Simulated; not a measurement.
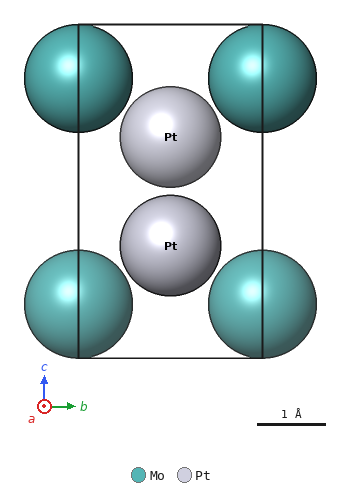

The input geometry (spheres-only view of the cell of the calculation, along the a axis).

## Single-point calculation of MoPt (charge −0.25)

System: MoPt (Pmma, 4 atoms in the cell, total charge −0.25).
Method: DFT PBE, scalar-relativistic, plane waves, PAW, no spin polarisation.

The structure derives from a Materials Project entry.

The program's output:
```
Engine: dft, aarch64-unknown-linux-gnu
Pseudopotentials: kind: paw
Pseudopotential: Mo, paw, valence charge 14, recommended cutoff 420 eV (normal), Mo.paw
Pseudopotential: Pt, paw, valence charge 18, recommended cutoff 420 eV (normal), Pt.paw
Functional definition: PBE
  parameter kappa = 0.804
  parameter beta = 0.06672455060314922
  exchange = pbe_x(kappa = kappa, mu = beta*pi^2/3)
  correlation = pbe_c(beta = beta)
Crystal: 4 atoms, lattice volume = 60.680 Å³
Basis set: ecut = 500 eV, 1503 PW (Γ), exchange–correlation on 72×40×80 points (8 copies of the dense FFT grid, shifted against one another)
Bands: 39, of which v1, the nominal top of the filled ones, is band 32 counted from 1 (31 counted from 0)
Symmetry: 8 space group operations
Space group: Pmma (ITA 51), of the structure as read, at distance tolerance 3.9e-5 Å
k-points: 175 of 768
Non-local potential: Mo, projectors of the file, l = 0: 3, l = 1: 2, l = 2: 2, l = 3: 1
Non-local potential: Pt, projectors of the file, l = 0: 3, l = 1: 2, l = 2: 2, l = 3: 1
PAW form: soft (Blöchl's): semilocal exchange-correlation on the pseudo side does not see the compensation charge
PAW one-centre angular grid: Mo, 590 points (default); XC on 64 Gauss nodes
PAW one-centre angular grid: Pt, 590 points (default); XC on 64 Gauss nodes
Initial density: superposition of atomic densities (neutral atoms scaled as one to the charged cell's electrons: chi_scale 0, normalization atom), corrected by the library's trained network
Initial wavefunctions: pseudopotential atomic-orbital guess
Functional: x = pbe(κ = 0.804, μ = 0.2195149727645171), c = pbe(β = 0.06672455060314922)
SCF iter   1: F=—  HF=-34953.787415 eV  |F-HF|=—  |Δ(HF+E_count)|=         —  Δρ=2.85e-2  dr2=8.53e-1  ethr=1.77e-3  ⟨swp⟩=6.0  Hψ=23842  notcnv=0  defer=4
preconditioner: auto → Kerker (q_TF=auto, 2.754 Å⁻¹)  [metal: Δε(μ)=0.013 eV  Ē_g=5.938 eV  σ=0.050 eV  W_gap=0.14  n_scr=20 (ndim 8)  ℏωp=27.1 eV  f_vac=0.000  D(μ)=2.91/eV (n_scr^D=26)]
SCF iter   2: F=—  HF=-34953.692832 eV  |F-HF|=—  |Δ(HF+E_count)|=   9.46e-2  Δρ=1.24e-2  dr2=1.87e-1  ethr=1.33e-3  ⟨swp⟩=1.9  Hψ=8818  notcnv=0  defer=87
SCF iter   3: F=—  HF=-34953.672388 eV  |F-HF|=—  |Δ(HF+E_count)|=   2.04e-2  Δρ=2.32e-3  dr2=3.30e-3  ethr=2.91e-4  ⟨swp⟩=2.1  Hψ=9548  notcnv=0  defer=269
SCF iter   4: F=—  HF=-34953.672123 eV  |F-HF|=—  |Δ(HF+E_count)|=   2.66e-4  Δρ=5.27e-4  dr2=4.08e-4  ethr=5.14e-6  ⟨swp⟩=2.2  Hψ=10922  notcnv=0  defer=269
SCF iter   5: F=—  HF=-34953.672085 eV  |F-HF|=—  |Δ(HF+E_count)|=   3.74e-5  Δρ=1.24e-4  dr2=6.85e-6  ethr=6.34e-7  ⟨swp⟩=1.7  Hψ=7112  notcnv=0  defer=269
SCF iter   6: F=—  HF=-34953.672080 eV  |F-HF|=—  |Δ(HF+E_count)|=   5.01e-6  Δρ=3.48e-5  dr2=7.20e-7  ethr=1.07e-8  ⟨swp⟩=2.0  Hψ=9366  notcnv=0  defer=269
SCF iter   7: F=-34953.672080 eV  HF=-34953.672080 eV  |F-HF|=1.25e-8  |Δ(HF+E_count)|=   1.37e-7  Δρ=7.09e-6  dr2=2.89e-8  ethr=1.56e-10  ⟨swp⟩=8.5  Hψ=25124  notcnv=0
SCF 1 converged in 7 iterations: F = -34953.672080 eV  dr2 = 2.89e-8
  greatest PAW one-centre occupation: 1.000 electrons in one spin orbital (limit 2), on the Pt atom at site 3 (counted from 0), in its partial waves of l = 0
SCF converged after 7 iterations
Free energy (F): -34953.672080 eV
Harris-Foulkes:  -34953.672080 eV  (|F-HF|=1.25e-8)
Internal energy: -34953.666800 eV  (E = F + TS)
E sigma→0 (E₀):  -34953.669440 eV
Entropy (-TS):   -0.005280 eV (-1.320 meV/atom)
Fermi energy:    22.912359 eV
--- Per-component energies (eV) ---
  E_band       = -361.137912
  E_kinetic    = 2166.130654
  E_local      = -4591.485264  (includes V_loc(G=0)·N_el)
  E_nonlocal   = 682.658518
  E_hartree    = 1659.388083
  E_xc         = -896.352153
  E_vxc        = -1071.443239  (∫ρ·V_xc dr)
  E_paw        = -25310.682887  (= ΣΔE_a)
  E_vpaw       = -865.774009  (= ΣTr[D̂ρ^β])
  E_aug_tail   = 0.000317  (compensation charges beyond the density's cutoff)
  E_ewald      = -8663.324067
  E_smearing   = -0.005280  (= −TS)
  E_closure    = -0.000000  (closes the sum)
  E_deformation_potential = -7.306444  (in the stress; not in F)
  Σ components = -34953.672080   (vs F -34953.672080, Δ=0.00e0)
--- Forces (eV/Å), atoms counted from 1 ---
  atom   1  Mo     0.00000000     0.00000000     0.00713119
  atom   2  Mo     0.00000000     0.00000000    -0.00713119
  atom   3  Pt     0.00000000     0.00000000     0.05526885
  atom   4  Pt     0.00000000     0.00000000    -0.05526885
  max |Σ_I F_I| component: 0.00e0 eV/Å
--- Stress (GPa, compression-positive) ---
        3.614025       0.000000       0.000000
        0.000000       3.373011       0.000000
        0.000000       0.000000       2.220503
  P = ⅓ Tr σ = 3.0692 GPa (30.692 kbar)
--- Band table (eV; the first three rows and the last of 175) ---
  k-point 0: bands = ["-76.3893", "-76.3773", "-38.3686", "-38.2648", "-30.6898", "-30.6240", "-30.5492", "-30.5230", "-30.4429", "-30.4209", "-12.6616", "-12.5494", "-12.3073", "-12.1086", "-11.9446", "-11.8656", "13.4153", "15.6727", "16.1216", "16.6659", "16.8173", "19.1110", "19.3352", "19.3539", "19.5343", "19.6887", "20.1628", "20.5054", "20.5813", "21.0236", "21.0703", "21.4212", "23.1014", "24.4171", "24.5783", "24.8411", "25.4131", "25.6934", "26.7695"]
  k-point 1: bands = ["-76.3893", "-76.3773", "-38.3688", "-38.2648", "-30.6897", "-30.6236", "-30.5487", "-30.5231", "-30.4429", "-30.4209", "-12.6615", "-12.5499", "-12.3114", "-12.1089", "-11.9449", "-11.8656", "13.5406", "15.7407", "16.1732", "16.6783", "16.8971", "18.8699", "19.3617", "19.4556", "19.5195", "19.7537", "20.2180", "20.4688", "20.5428", "20.8078", "21.0725", "21.3558", "22.5005", "24.5801", "24.7117", "25.1931", "25.2388", "25.6449", "25.7046"]
  k-point 2: bands = ["-76.3893", "-76.3773", "-38.3693", "-38.2650", "-30.6893", "-30.6226", "-30.5473", "-30.5235", "-30.4428", "-30.4210", "-12.6613", "-12.5510", "-12.3213", "-12.1094", "-11.9455", "-11.8656", "13.8917", "15.8645", "16.3226", "16.7247", "17.1202", "18.4254", "19.4333", "19.4361", "19.4965", "19.9251", "20.3455", "20.3605", "20.4426", "20.4918", "20.9526", "21.1653", "21.7927", "24.3899", "24.4202", "24.5842", "24.8302", "25.7315", "26.4760"]
  k-point 174: bands = ["-76.3697", "-76.3697", "-38.2057", "-38.2057", "-30.7225", "-30.7225", "-30.6372", "-30.6372", "-30.4986", "-30.4986", "-12.8291", "-12.8291", "-12.5260", "-12.5260", "-12.0745", "-12.0745", "16.1197", "16.1197", "16.1485", "16.1485", "17.6413", "17.6413", "17.6965", "17.6965", "20.3782", "20.3782", "22.1742", "22.1742", "22.3425", "22.3425", "23.4096", "23.4096", "23.4449", "23.4449", "25.1607", "25.1607", "25.8911", "25.8911", "26.7589"]
--- Bader charges: 4 sites ---
  site symbol  charge [e]  shift [e]
     0     Mo      0.7038     0.0003
     1     Mo      0.7039     0.0003
     2     Pt     -0.8289     0.0003
     3     Pt     -0.8288     0.0003
  estimated error of the sums over rays = 5.4e-4 e
```

The run was set up as follows.

The input:
```yaml
crystal:
  lattice:
    - [4.47661493, 0.0, 0.0]
    - [0.0, 2.73373498, 0.0]
    - [0.0, 0.0, 4.9584025]
  atoms:
    - { symbol: Mo, position: [0.25, 0.0, 0.16175037] }
    - { symbol: Mo, position: [0.75, 0.0, 0.83824963] }
    - { symbol: Pt, position: [0.25, 0.5, 0.66272895] }
    - { symbol: Pt, position: [0.75, 0.5, 0.33727105] }
total_charge: -0.25
basis:
  ecutwfc: 500
  fft_grid_basis: typed
kpoints:
  mp_grid: { grid: [8, 12, 8] }
hamiltonian:
  xc: pbe
  pseudopotentials: { kind: paw }
scf:
  occupations: { method: gaussian, width: 0.05 }
output:
  forces: true
  stress: true
  eigenvalues: true
  bader: true
  write_density: true
  volumetric_format: npy
```

Command:
```bash
dft run input.yaml --threads 1 --pin off --max-ram 2560MiB --backend cpu --events-out ev --progress --plain --runs-dir out
```

Results in brief:

```json
{"quantity": "outcome", "value": "converged"}
{"quantity": "space group (tolerance 0.01 Å)", "value": "Pmma (51)"}
{"quantity": "electrons treated", "value": "64.250"}
{"quantity": "free energy", "value": "−34953.6721 eV"}
{"quantity": "Fermi energy", "value": "22.912 eV"}
{"quantity": "gap on the k-point mesh", "value": "none (metallic)"}
{"quantity": "pressure", "value": "3.07 GPa"}
{"quantity": "largest force (length of the vector)", "value": "0.055 eV/Å"}
{"quantity": "hardware", "value": "1 thread of Arm Neoverse N1, 98 GiB of memory available, shared host"}
{"quantity": "wall time", "value": "89 s"}
{"quantity": "peak memory", "value": "0.58 GiB"}
```

Notes:

Spin–orbit coupling is left out, which matters for Pt.
